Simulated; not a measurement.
**CHSi (quartet): one geometry, many settings at distance Si1–H3 = 1.232 Å**

Aim: run CHSi (quartet) at one geometry under a spread of methods and options, and see what each costs and gives.

Method: the settings change from run to run; program: unnamed code, Gaussian basis.

14 further runs of the same task are left out: 2 for a mislabelled method, 7 that didn't finish, 5 set aside as unsound or not needed.

## 1. The geometry

The geometry derives from a PBE0/def2-TZVP stationary point (not a proven minimum). One bond is set to the value named and the two fragments are kept rigid.

3 atoms, charge 0, spin multiplicity 4.

Atoms are counted from 1 here; the program's logs count them from 0.

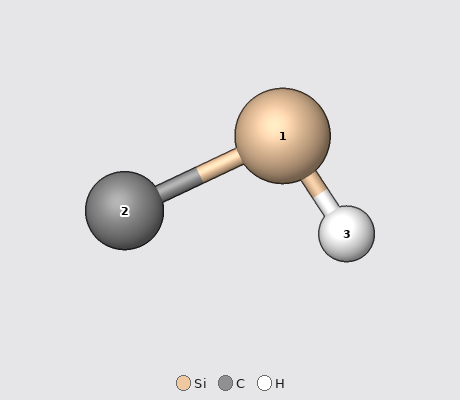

The structure; silicon light orange, carbon grey, hydrogen white; atoms are numbered from 1 in the order of the file.

## 2. MRCISD+Q(relaxed)(3,5)/6-31G

Input file in.yaml:

```yaml
crystal:
  periodic: [false, false, false]
  atoms:
    - {symbol: Si, position_ang: [0.000000, -0.076044, 0.528874]}
    - {symbol: C, position_ang: [0.000000, 0.083409, -1.304111]}
    - {symbol: H, position_ang: [0.000000, 1.125018, 0.803233]}
basis:
  gaussian: {orbitals: 6-31G}
magnetization: {spin_polarized: false, initial_magnetization: 3}
correlation: {method: fic_mrcisd_q_relaxed, electrons: all, active_space: {window: {electrons: 3, orbitals: 5}}}
```

Started as:

```
> dft run in.yaml --threads 1 --pin off --events-out ev --progress --plain --max-ram 2393MiB
```

Output (excerpt; [...] marks lines left out):

```text
Functional definition: HF
  name "HF"
  cite "Fock, Z. Phys. 61, 126 (1930) doi:10.1007/BF01340294"
  parent pbe
[...]
299 factors; integrals over basis functions are off by at most 1.4e-4 eV
[...]
mean field -8900.53168580 eV, -327.0885064560 hartree, gradient 1.8e-6 eV, S^2 3.750000; 8 other end points of the search recorded, 0 dependent functions left out
reference -8900.53168580 eV, -327.0885064560 hartree; 12, 9 occupied and 12, 15 virtual orbitals, 299 factors
state -8900.66252634 eV, -327.0933147571 hartree
contracted CI cycle   1: correlation 0.00000000 eV, 0.0000000000 hartree, residual 1.18e1 eV
contracted CI cycle   2: correlation -2.22868610 eV, -0.0819027034 hartree, residual 2.94e0 eV
contracted CI cycle   3: correlation -2.42710734 eV, -0.0891945498 hartree, residual 1.26e0 eV
contracted CI cycle   4: correlation -2.48027630 eV, -0.0911484727 hartree, residual 7.23e-1 eV
contracted CI cycle   5: correlation -2.49624335 eV, -0.0917352511 hartree, residual 4.16e-1 eV
contracted CI cycle   6: correlation -2.50089777 eV, -0.0919062977 hartree, residual 2.00e-1 eV
contracted CI cycle   7: correlation -2.50198941 eV, -0.0919464149 hartree, residual 9.84e-2 eV
contracted CI cycle   8: correlation -2.50223261 eV, -0.0919553524 hartree, residual 4.39e-2 eV
contracted CI cycle   9: correlation -2.50227600 eV, -0.0919569469 hartree, residual 1.59e-2 eV
contracted CI cycle  10: correlation -2.50228327 eV, -0.0919572142 hartree, residual 8.15e-3 eV
contracted CI cycle  11: correlation -2.50228499 eV, -0.0919572774 hartree, residual 3.92e-3 eV
contracted CI cycle  12: correlation -2.50228537 eV, -0.0919572914 hartree, residual 1.89e-3 eV
contracted CI cycle  13: correlation -2.50228546 eV, -0.0919572946 hartree, residual 9.33e-4 eV
state -8900.66252634 eV, -327.0933147571 hartree; corrected -8903.41222986 eV, -327.1943644977 hartree
Total energy: -8903.41222986 eV, -327.1943644977 hartree
```

Wall time 1.1 s (1 thread of AMD EPYC 9R14, shared host).

From the report: 6 determinants; active occupations 1.00, 1.00, 1.00, 0.00, 0.00.

## 3. CASSCF(11,7)/6-31G

Changes to in.yaml since step 2:

```diff
@@ -9,2 +9,3 @@
 magnetization: {spin_polarized: false, initial_magnetization: 3}
-correlation: {method: fic_mrcisd_q_relaxed, electrons: all, active_space: {window: {electrons: 3, orbitals: 5}}}
+correlation: {active_space: {window: {electrons: 11, orbitals: 7}, states: [{multiplicity: 4, weights: [1, 0.5, 1]}]}}
+output: {forces: true}
```

Same command.

Output (excerpt; [...] marks lines left out):

```text
Functional definition: HF
  name "HF"
  cite "Fock, Z. Phys. 61, 126 (1930) doi:10.1007/BF01340294"
  parent pbe
[...]
522 factors; integrals over basis functions are off by at most 4.4e-8 eV
[...]
mean field -8900.53182578 eV, -327.0885116003 hartree, gradient 1.9e-6 eV, S^2 3.750000; 8 other end points of the search recorded, 0 dependent functions left out
reference -8900.53182578 eV, -327.0885116003 hartree; 12, 9 occupied and 12, 15 virtual orbitals, 522 factors
state -8899.55273924 eV, -327.0525308334 hartree
state -8898.45996881 eV, -327.0123722611 hartree
state -8897.27403578 eV, -326.9687900260 hartree
[...]
Total energy: -8898.42270377 eV, -327.0110027960 hartree
Atom 0 at     0.000000    -0.076044     0.528874 Å, force    -0.000000    -7.955783    -2.412223 eV/Å
Atom 1 at     0.000000     0.083409    -1.304111 Å, force     0.000000    -0.589783    -0.507279 eV/Å
Atom 2 at     0.000000     1.125018     0.803233 Å, force     0.000000     8.545565     2.919502 eV/Å
Dipole moment:     0.000000     0.066711     0.456696 e Å
```

Run time: 0.93 s. Hardware: 1 thread of AMD EPYC 9R14, shared host.

From the report: 35 determinants; active occupations (of the averaged states) 2.00, 2.00, 2.00, 1.40, 1.40, 1.20, 1.00.

## 4. MP2 on ROHF/def2-SVP

Input file in.yaml:

```yaml
crystal:
  periodic: [false, false, false]
  atoms:
    - {symbol: Si, position_ang: [0.000000, -0.076044, 0.528874]}
    - {symbol: C, position_ang: [0.000000, 0.083409, -1.304111]}
    - {symbol: H, position_ang: [0.000000, 1.125018, 0.803233]}
basis:
  gaussian: {orbitals: def2-SVP}
magnetization: {spin_polarized: false, initial_magnetization: 3}
correlation: {method: mp2, electrons: all}
scf: {lower_state_search: full}
```

Launched as before.

Output (excerpt; [...] marks lines left out):

```text
Functional definition: HF
  name "HF"
  cite "Fock, Z. Phys. 61, 126 (1930) doi:10.1007/BF01340294"
  parent pbe
[...]
363 factors; integrals over basis functions are off by at most 9.8e-4 eV
[...]
mean field -8898.73328291 eV, -327.0224163689 hartree, gradient 8.5e-6 eV, S^2 3.750000; 13 other end points of the search recorded, 0 dependent functions left out
[...]
reference -8898.73328291 eV, -327.0224163689 hartree; 12, 9 occupied and 25, 28 virtual orbitals, 363 factors
second order -3.95195602 eV of doubles, -0.04632437 eV of singles
Total energy: -8902.73156330 eV, -327.1693504632 hartree
```

It took 0.72 s on 1 thread of AMD EPYC 9R14, shared host.

## 5. NEVPT2(3,4)/6-31G

Changes to in.yaml since step 4:

```diff
@@ -7,5 +7,5 @@
 basis:
-  gaussian: {orbitals: def2-SVP}
+  gaussian: {orbitals: 6-31G}
 magnetization: {spin_polarized: false, initial_magnetization: 3}
-correlation: {method: mp2, electrons: all}
-scf: {lower_state_search: full}
+correlation: {method: sc_nevpt2, electrons: valence, active_space: {window: {electrons: 3, orbitals: 4}, states: [{multiplicity: 4, weights: [1, 1, 1]}], root: 0}}
+output: {forces: true}
```

The command is unchanged.

Output (excerpt; [...] marks lines left out):

```text
Functional definition: HF
  name "HF"
  cite "Fock, Z. Phys. 61, 126 (1930) doi:10.1007/BF01340294"
  parent pbe
[...]
522 factors; integrals over basis functions are off by at most 4.4e-8 eV
[...]
mean field -8900.53182578 eV, -327.0885116003 hartree, gradient 1.9e-6 eV, S^2 3.750000; 8 other end points of the search recorded, 0 dependent functions left out
reference -8900.53182578 eV, -327.0885116003 hartree; 12, 9 occupied and 12, 15 virtual orbitals, 522 factors
state -8899.51686374 eV, -327.0512124334 hartree
state -8898.21153440 eV, -327.0032424648 hartree
state -8896.13004258 eV, -326.9267490514 hartree
state -8899.51686374 eV, -327.0512124334 hartree; corrected -8902.52333248 eV, -327.1616981217 hartree
state -8898.21153440 eV, -327.0032424648 hartree; corrected -8900.64145419 eV, -327.0925403700 hartree
state -8896.13004258 eV, -326.9267490514 hartree; corrected -8898.50149094 eV, -327.0138981711 hartree
[...]
Total energy: -8902.52333248 eV, -327.1616981217 hartree
Atom 0 at     0.000000    -0.076044     0.528874 Å, force    -0.000000    -9.285939    -1.157311 eV/Å
Atom 1 at     0.000000     0.083409    -1.304111 Å, force     0.000000    -0.031243    -1.174642 eV/Å
Atom 2 at     0.000000     1.125018     0.803233 Å, force    -0.000000     9.317181     2.331953 eV/Å
Dipole moment:     0.000000     0.115180     0.301064 e Å
```

It took 0.69 s on 1 thread of AMD EPYC 9R14, shared host.

From the report: 2 determinants; active occupations (of the averaged states) 1.00, 0.67, 0.67, 0.67.

## 6. BCCD on UHF/def2-mTZVP

Input file in.yaml:

```yaml
crystal:
  periodic: [false, false, false]
  atoms:
    - {symbol: Si, position_ang: [0.000000, -0.076044, 0.528874]}
    - {symbol: C, position_ang: [0.000000, 0.083409, -1.304111]}
    - {symbol: H, position_ang: [0.000000, 1.125018, 0.803233]}
basis:
  gaussian: {orbitals: def2-mTZVP}
magnetization: {spin_polarized: true, initial_magnetization: 3}
correlation: {method: bccd, electrons: valence, diis_vectors: 2}
```

Same command.

Output (excerpt; [...] marks lines left out):

```text
Functional definition: HF
  name "HF"
  cite "Fock, Z. Phys. 61, 126 (1930) doi:10.1007/BF01340294"
  parent pbe
[...]
391 factors; integrals over basis functions are off by at most 1.4e-3 eV
[...]
mean field -8902.57666594 eV, -327.1636580899 hartree, gradient 2.5e-6 eV, S^2 3.972618; 8 other end points of the search recorded, 0 dependent functions left out
determinant -8902.57666594 eV, -327.1636580899 hartree, with singles and doubles -8906.88985367 eV, -327.3221648156 hartree
determinant -8901.20071202 eV, -327.1130927161 hartree, with singles and doubles -8905.65406868 eV, -327.2767505549 hartree
determinant -8900.73152594 eV, -327.0958504457 hartree, with singles and doubles -8905.20837721 eV, -327.2603716954 hartree
6 core orbitals not correlated: weight in the atoms' cores, before any rotation towards them, 1.000 or more for the frozen orbitals, at most 0.000 for the correlated occupied ones
reference -8902.57666594 eV, -327.1636580899 hartree; 6, 3 occupied and 32, 35 virtual orbitals, 391 factors
second order -3.31646818 eV of doubles, -0.00000000 eV of singles
cycle   1  -4.38435187 eV  change   -2.4e-1 eV  update   4.1e-2
[...]
cycle  44  -4.38488338 eV  change   -1.7e-6 eV  update   6.3e-6
Total energy: -8906.96154931 eV, -327.3247995819 hartree
```

It took 2.6 s on 1 thread of AMD EPYC 9R14, shared host.

From the report: ⟨S²⟩ of the determinant 3.973 (pure quartet: 3.75); correlation -4.3849 eV; largest double amplitude 0.10.

## 7. MP2 on UHF/def2-SVPD

Changes to in.yaml since step 6:

```diff
@@ -7,4 +7,4 @@
 basis:
-  gaussian: {orbitals: def2-mTZVP}
+  gaussian: {orbitals: def2-SVPD}
 magnetization: {spin_polarized: true, initial_magnetization: 3}
-correlation: {method: bccd, electrons: valence, diis_vectors: 2}
+correlation: {method: mp2, electrons: all}
```

Launched as before.

Output:

```text
Functional definition: HF
  name "HF"
  cite "Fock, Z. Phys. 61, 126 (1930) doi:10.1007/BF01340294"
  parent pbe
  exchange = exact_x
  correlation = 0
512 factors; integrals over basis functions are off by at most 1.2e-3 eV
mean field evaluation 1: about -8897.3132 eV, gradient 8.8e0 eV
mean field evaluation 2: about -8897.3154 eV, gradient 8.8e0 eV
mean field evaluation 4: about -8898.4012 eV, gradient 2.3e0 eV
mean field evaluation 8: about -8898.8701 eV, gradient 3.9e-1 eV
mean field evaluation 16: about -8898.8814 eV, gradient 1.2e-6 eV
mean field evaluation 32: about -8898.8767 eV, gradient 6.6e-3 eV
mean field -8898.95838087 eV, -327.0306885665 hartree, gradient 1.1e-6 eV, S^2 4.049538; 5 other end points of the search recorded, 0 dependent functions left out
reference -8898.95838087 eV, -327.0306885665 hartree; 12, 9 occupied and 40, 43 virtual orbitals, 512 factors
second order -3.94154307 eV of doubles, -0.00000000 eV of singles
Total energy: -8902.89992394 eV, -327.1755376026 hartree
```

Run time: 0.57 s. Hardware: 1 thread of AMD EPYC 9R14, shared host.

From the report: ⟨S²⟩ of the determinant 4.050 (pure quartet: 3.75).

## 8. The runs in one table

| level | correlated | functions | energy (eV) | time |
| --- | --- | --- | --- | --- |
| MRCISD+Q(relaxed)(3,5)/6-31G | all | 24 | -8903.4122 | 1.1 s |
| CASSCF(11,7)/6-31G (mean of several states) |  | 24 | -8898.4227 | 0.93 s |
| MP2 on ROHF/def2-SVP | all | 37 | -8902.7316 | 0.72 s |
| NEVPT2(3,4)/6-31G (lowest root of an average) | valence | 24 | -8902.5233 | 0.69 s |
| BCCD on UHF/def2-mTZVP | valence | 44 | -8906.9615 | 2.6 s |
| MP2 on UHF/def2-SVPD | all | 52 | -8902.8999 | 0.57 s |

## 9. Outcome

```
quantity                          value
    runs                              6
quickest   MP2 on UHF/def2-SVPD, 0.57 s
 slowest  BCCD on UHF/def2-mTZVP, 2.6 s
```

**Reading.** Total energies in different bases, with other cores or another treatment of relativity can't be set against each other. BCCD on UHF/def2-mTZVP took 4 times as long as MP2 on UHF/def2-SVPD; the jobs differ in more than the method.
